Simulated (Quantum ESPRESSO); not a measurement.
# The K edge of Zn, by direction of the field

Zinc (Zn) in the hexagonal space group P6₃/mmc, a = 2.670 Å and c = 4.966 Å. The absorbing Zn atom has 12 Zn at 2.67 to 2.92 Å as nearest neighbours. The Zn K edge was computed with PBE in Quantum ESPRESSO's XSpectra, from dipole transitions into the empty bands. One of the 14 atoms of the repeated cell carries a core hole, and the excited electron sits in the lowest empty state. Each line is drawn as a Lorentzian of 0.83 eV half width that widens to 1.75 eV at 25 eV.

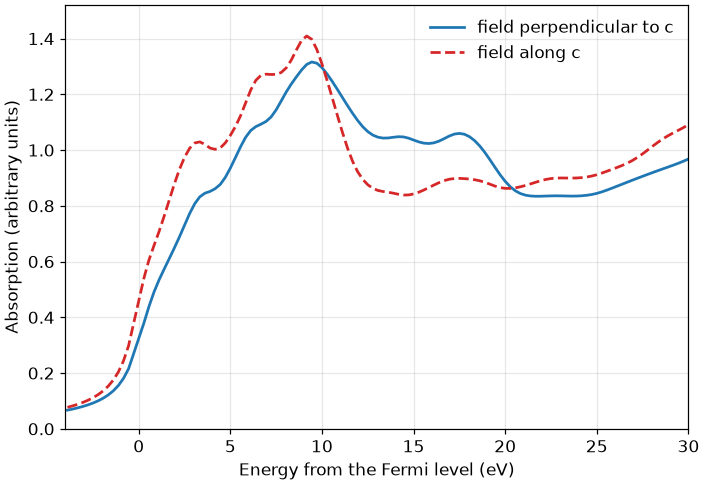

The highest maximum belongs to the field along c, at 9.2 eV; the curve for the field perpendicular to c peaks at 9.5 eV with 93 % of that height. At a K edge the field picks out the empty p states that point along it, so the difference shows how these are oriented. The curves are means over the equivalent atoms of the cell. Only 5.6 Å part a hole from its images, so a larger cell could change the shape somewhat.

Run times and hardware (PBE, Zn, cutoff 62 Ry), all on 4 MPI ranks of Arm Neoverse V2, shared host:

| program | run | atoms | k-mesh | core hole | wall time |
| --- | --- | --- | --- | --- | --- |
| Quantum ESPRESSO's pw.x | SCF | 2 | 11×11×6 | – | 5.8 s |
| Quantum ESPRESSO's pw.x | SCF | 14 | 5×5×4 | XCH | 8.3 min |
| Quantum ESPRESSO's xspectra.x | absorption spectrum | 14 | 5×5×4 | XCH | 7 min |

Each time is that of one step. Some steps read the files of earlier runs, which need not all be listed here.

[This study's Quantum ESPRESSO runs used version 7.5.]
